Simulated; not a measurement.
# Counting the atoms in a cell of CdS

CdS in the cubic space group Fm3̄m, a = 5.340 Å. This is the relaxed structure, by LDA.

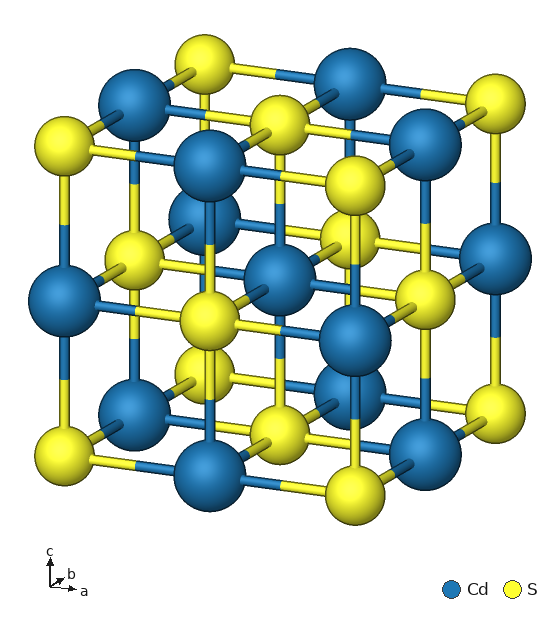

The picture shows more atoms than one cell owns: a corner is shared by eight cells, an edge by four and a face by two. That gives:

| element | place | drawn | share of each | atoms |
| --- | --- | --- | --- | --- |
| Cd | on an edge | 12 | 1/4 | 3 |
| Cd | inside | 1 | 1 | 1 |
| S | at a corner | 8 | 1/8 | 1 |
| S | on a face | 6 | 1/2 | 3 |

So the cell holds 4 Cd and 4 S, which is four formula units of CdS.

Its volume is 152.25 Å³ and the atoms in it weigh 577.90 u, so the density is 577.90 × 1.6605 / 152.25 = 6.30 g/cm³.

This is not the usual form of CdS, which has the space group P6₃mc.

Cost of the run (cell relaxation, LDA, CdS, 4 atoms, k-mesh 12×8×12, cutoff 420 eV): 1.7 min of wall time on 2 threads of Arm Neoverse V1, shared host.
